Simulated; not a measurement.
## Run report: LiNbO2, single-point calculation

System: LiNbO2 (P6₃/mmc, 8 atoms in the cell).
Method: DFT LDA, scalar-relativistic, plane waves, PAW, no spin polarisation.

The structure derives from an entry of the Crystallography Open Database. Figures and captions count atoms from 1; the log counts them from 0 in places.

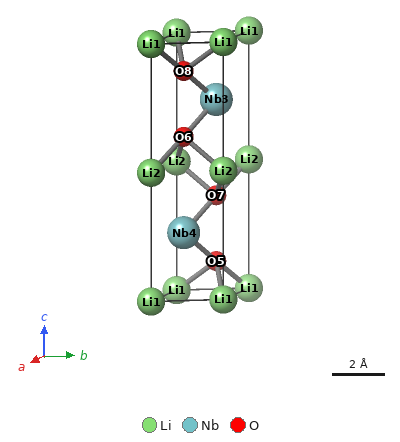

**Figure 1.** The input geometry (ball-and-stick view of the cell of the calculation, seen slightly off an axis; atoms are numbered from 1 in the order of the input). An atom can appear more than once, as a periodic image.

Input file
```yaml
crystal:
  lattice:
    - [2.8704455714, 0.0, 0.0]
    - [-1.4352227857, 2.485878785, 0.0]
    - [0.0, 0.0, 10.2260098262]
  atoms:
    - { symbol: Li, position: [0.0, 0.0, 0.0] }
    - { symbol: Li, position: [0.0, 0.0, 0.5] }
    - { symbol: Nb, position: [0.3333333333, 0.6666666667, 0.75] }
    - { symbol: Nb, position: [0.6666666667, 0.3333333333, 0.25] }
    - { symbol: O, position: [0.3333333333, 0.6666666667, 0.1222436714] }
    - { symbol: O, position: [0.6666666667, 0.3333333333, 0.6222436714] }
    - { symbol: O, position: [0.3333333333, 0.6666666667, 0.3777563286] }
    - { symbol: O, position: [0.6666666667, 0.3333333333, 0.8777563286] }
basis:
  ecutwfc: 420
kpoints:
  mp_grid: { grid: [12, 12, 2] }
hamiltonian:
  xc: lda
scf:
  occupations: { method: gaussian, width: 0.05 }
output:
  forces: true
  stress: true
  eigenvalues: true
  write_density: true
  write_potential: true
  elf: true
  volumetric_format: npy
```

Launch command:
```bash
dft run input.yaml --threads 2 --pin off --max-ram 5120MiB --backend cpu --events-out ev --progress --plain --runs-dir out
```

What the program printed
```
Engine: dft, x86_64-unknown-linux-gnu
Pseudopotentials: kind: paw
Pseudopotential: Li, paw, valence charge 3, recommended cutoff 420 eV (normal), Li.paw
Pseudopotential: Nb, paw, valence charge 13, recommended cutoff 420 eV (normal), Nb.paw
Pseudopotential: O, paw, valence charge 6, recommended cutoff 420 eV (normal), O.paw
Functional definition: SPW92
  exchange = slater_x
  correlation = pw_c
Crystal: 8 atoms, lattice volume = 72.969 Å³
Basis set: ecut = 420 eV, 1427 PW (Γ)
Bands: 36, of which v1, the nominal top of the filled ones, is band 28 counted from 1 (27 counted from 0)
Symmetry: 24 space group operations
Space group: P63/mmc (ITA 194), of the structure as read, at distance tolerance 4.2e-5 Å
k-points: 38 of 288
Non-local potential: Li, projectors of the file, l = 0: 3, l = 1: 2, l = 2: 1
Non-local potential: Nb, projectors of the file, l = 0: 3, l = 1: 2, l = 2: 2, l = 3: 1
Non-local potential: O, projectors of the file, l = 0: 2, l = 1: 2, l = 2: 1
PAW form: soft (Blöchl's): semilocal exchange-correlation on the pseudo side does not see the compensation charge
PAW frozen core: Nb, regenerated for the run's functional, and the local potential with it (the file was generated under x = pbe(κ = 0.804, μ = 0.2195149727645171), c = pbe(β = 0.06672455060314922))
PAW frozen core: O, regenerated for the run's functional, and the local potential with it (the file was generated under x = pbe(κ = 0.804, μ = 0.2195149727645171), c = pbe(β = 0.06672455060314922))
PAW one-centre angular grid: Li, 110 points (default); XC on 64 Gauss nodes
PAW one-centre angular grid: Nb, 590 points (default); XC on 64 Gauss nodes
PAW one-centre angular grid: O, 110 points (default); XC on 64 Gauss nodes
Initial density: superposition of atomic densities (neutral atoms: chi_scale 0, normalization atom), corrected by the library's trained network
Initial wavefunctions: pseudopotential atomic-orbital guess
Functional: x = slater, c = lda
SCF iter   1: F=—  HF=-11519.926778 eV  |F-HF|=—  |Δ(HF+E_count)|=         —  Δρ=2.21e-2  dr2=2.87e-1  ethr=1.77e-3  ⟨swp⟩=6.6  Hψ=6133  notcnv=0
preconditioner: auto → Resta (q_TF=auto, 2.611 Å⁻¹)  ε∞=6.0  [insulator: Δε(μ)=1.724 eV  Ē_g=11.632 eV  σ=0.050 eV  W_gap=1.00  n_scr=26 (ndim 8)  ℏωp=26.1 eV  f_vac=0.000  D(μ)=0.00/eV (n_scr^D=0)  ε∞_Penn≈6.0]
SCF iter   2: F=—  HF=-11519.861608 eV  |F-HF|=—  |Δ(HF+E_count)|=   6.52e-2  Δρ=8.30e-3  dr2=4.28e-2  ethr=5.12e-4  ⟨swp⟩=2.0  Hψ=1857  notcnv=0  defer=109
SCF iter   3: F=—  HF=-11519.850828 eV  |F-HF|=—  |Δ(HF+E_count)|=   1.08e-2  Δρ=1.72e-3  dr2=1.61e-3  ethr=7.64e-5  ⟨swp⟩=2.0  Hψ=1883  notcnv=0  defer=113
SCF iter   4: F=—  HF=-11519.850520 eV  |F-HF|=—  |Δ(HF+E_count)|=   3.08e-4  Δρ=2.56e-4  dr2=2.87e-5  ethr=2.88e-6  ⟨swp⟩=2.2  Hψ=1726  notcnv=0  defer=113
SCF iter   5: F=—  HF=-11519.850515 eV  |F-HF|=—  |Δ(HF+E_count)|=   5.23e-6  Δρ=3.77e-5  dr2=6.22e-7  ethr=5.12e-8  ⟨swp⟩=2.2  Hψ=1811  notcnv=0  defer=113
SCF iter   6: F=-11519.850515 eV  HF=-11519.850515 eV  |F-HF|=5.57e-10  |Δ(HF+E_count)|=   1.05e-7  Δρ=5.85e-6  dr2=2.06e-8  ethr=1.79e-10  ⟨swp⟩=12.2  Hψ=8874  notcnv=0
SCF 1 converged in 6 iterations: F = -11519.850515 eV  dr2 = 2.06e-8
  greatest PAW one-centre occupation: 1.000 electrons in one spin orbital (limit 2), on the Li atom at site 1 (counted from 0), in its partial waves of l = 0
```

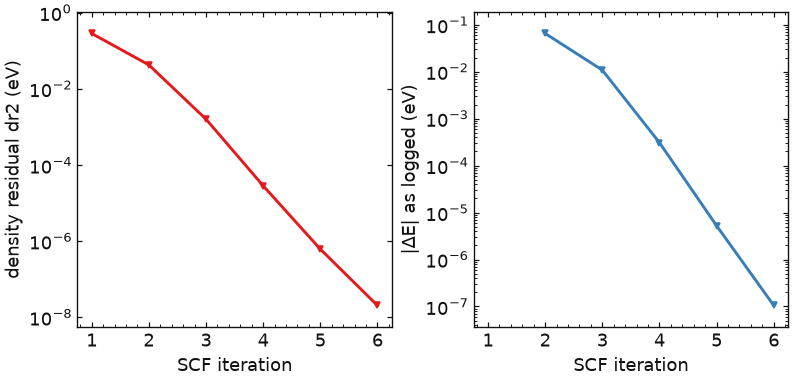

**Figure 2.** Convergence of the self-consistent field: density residual dr2 and size of the energy change against the SCF iteration. The residual falls at every step.

```
SCF converged after 6 iterations
Free energy (F): -11519.850515 eV
Harris-Foulkes:  -11519.850515 eV  (|F-HF|=5.57e-10)
Internal energy: -11519.850515 eV  (E = F + TS)
E sigma→0 (E₀):  -11519.850515 eV
Fermi energy:    14.822069 eV
--- Per-component energies (eV) ---
  E_band       = -301.237968
  E_kinetic    = 1545.896480
  E_local      = -3134.977013  (includes V_loc(G=0)·N_el)
  E_nonlocal   = 378.755797
  E_hartree    = 1067.473742
  E_xc         = -666.801543
  E_vxc        = -834.689976  (∫ρ·V_xc dr)
  E_paw        = -6555.422964  (= ΣΔE_a)
  E_vpaw       = -391.184422  (= ΣTr[D̂ρ^β])
  E_aug_tail   = 0.010276  (compensation charges beyond the density's cutoff)
  E_ewald      = -4156.024364
  E_core_change = 1.239075  (= ΣΔE_core)
  E_smearing   = -0.000000  (= −TS)
  E_closure    = -0.000000  (closes the sum)
  Σ components = -11519.850515   (vs F -11519.850515, Δ=0.00e0)
--- Forces (eV/Å), atoms counted from 1 ---
  atom   1  Li     0.00000000     0.00000000     0.00000000
  atom   2  Li    -0.00000000     0.00000000    -0.00000000
  atom   3  Nb    -0.00000000    -0.00000000     0.00000000
  atom   4  Nb     0.00000000     0.00000000     0.00000000
  atom   5  O     -0.00000000     0.00000000    -0.00010427
  atom   6  O     -0.00000000    -0.00000000    -0.00010427
  atom   7  O      0.00000000     0.00000000     0.00010427
  atom   8  O      0.00000000    -0.00000000     0.00010427
  max |Σ_I F_I| component: 1.85e-17 eV/Å
--- Stress (GPa, compression-positive) ---
       -0.017581       0.000000       0.000000
        0.000000      -0.017581       0.000000
        0.000000       0.000000      -0.025623
  P = ⅓ Tr σ = -0.0203 GPa (-0.203 kbar)
--- Band table (eV; the first three rows and the last of 38) ---
  k-point 0: bands = ["-41.6685", "-41.6684", "-30.7153", "-30.7146", "-18.1898", "-18.1890", "-17.1210", "-17.1210", "-17.1209", "-17.1209", "-6.4901", "-6.2753", "-5.1258", "-4.8416", "5.6283", "6.6819", "8.4921", "8.6113", "8.6113", "8.6577", "8.6577", "9.3459", "9.3459", "9.4432", "9.4432", "10.2396", "13.5414", "13.9853", "15.6598", "15.6598", "15.7629", "15.7629", "16.9730", "16.9730", "17.0532", "17.0939"]
  k-point 1: bands = ["-41.6684", "-41.6684", "-30.7149", "-30.7149", "-18.1894", "-18.1894", "-17.1210", "-17.1210", "-17.1210", "-17.1210", "-6.3930", "-6.3930", "-4.9738", "-4.9738", "6.0422", "6.0422", "8.6332", "8.6332", "8.6332", "8.6332", "9.3960", "9.3960", "9.3960", "9.3960", "9.4355", "9.4355", "13.8119", "13.8119", "15.7114", "15.7114", "15.7114", "15.7114", "17.0328", "17.0328", "17.0328", "17.0328"]
  k-point 2: bands = ["-41.6535", "-41.6534", "-30.7128", "-30.7122", "-18.1609", "-18.1600", "-17.2397", "-17.2396", "-17.1438", "-17.1438", "-6.3960", "-6.1786", "-5.1523", "-4.8748", "5.7443", "6.8120", "8.2588", "8.3595", "8.4498", "8.6827", "8.7571", "9.0790", "9.2163", "9.3426", "9.5414", "10.2871", "13.4729", "13.6626", "15.7232", "15.7451", "15.8508", "15.8602", "16.8372", "16.9121", "17.1276", "17.2350"]
  k-point 37: bands = ["-41.4109", "-41.4109", "-30.6737", "-30.6737", "-18.3718", "-18.3718", "-18.0791", "-18.0791", "-17.6748", "-17.6748", "-5.5021", "-5.5021", "-4.8976", "-4.8976", "5.9784", "5.9784", "7.1416", "7.1416", "7.4925", "7.4925", "8.0129", "8.0129", "8.9782", "8.9782", "9.0181", "9.0181", "13.3461", "13.3461", "16.1721", "16.1721", "18.1448", "18.1448", "18.3324", "18.3324", "18.3652", "18.3652"]
```

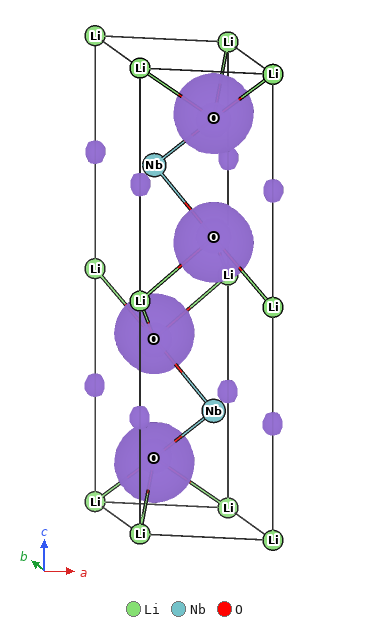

**Figure 3.** Isosurface of the electron localisation function at 0.7 (purple), seen slightly off an axis. Only the valence region is drawn (cores and ρ < 0.01 e/Å³ removed). Sticks mark near contacts. The outline is the cell set on symmetry axes. Profiles from the grid: Li–O (2.08 Å): the ELF is about 0.45 at the midpoint. Nb–O (2.11 Å): the ELF peaks at about 0.80 in the valence shell of O, 0.6 Å from its nucleus, and drops to about 0.20 between the two atoms. Core electrons are frozen (PAW), so the fields are smoothed inside the atomic spheres.

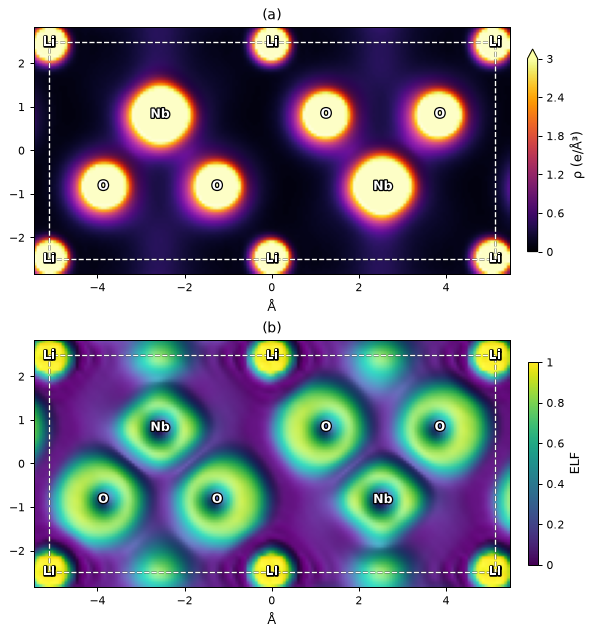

**Figure 4.** (a) valence pseudo-density; (b) ELF on the (110) plane of the conventional cell. The section cuts through Li, Nb and O sites. Li–O (2.08 Å): ρ is about 0.27 e/Å³ halfway; the ELF is about 0.45 at the midpoint. Nb–O (2.11 Å): the density is about 0.66 e/Å³ at the midpoint; the ELF peaks at about 0.80 in the valence shell of O, 0.6 Å from its nucleus, and drops to about 0.20 between the two atoms. Away from the nuclei the density in this plane falls to 0.06 e/Å³ at its lowest. The strong features right at Li and Nb lie inside the PAW spheres (semicore, d or f shells) and say nothing about bonding.

Results in brief

- outcome: converged
- space group (tolerance 0.01 Å): P6₃/mmc (194)
- electrons treated: 56
- free energy: −11519.8505 eV
- Fermi energy: 14.822 eV
- gap on the k-point mesh: 1.67 eV
- pressure: −0.02 GPa
- largest force (length of the vector): under 0.001 eV/Å
- hardware: 2 threads of Oxide Virtual Turin-like (Zen 5), 32 GiB of memory available, shared host
- wall time: 2.8 s (CPU time 4.9 s)
- peak memory: 0.43 GiB
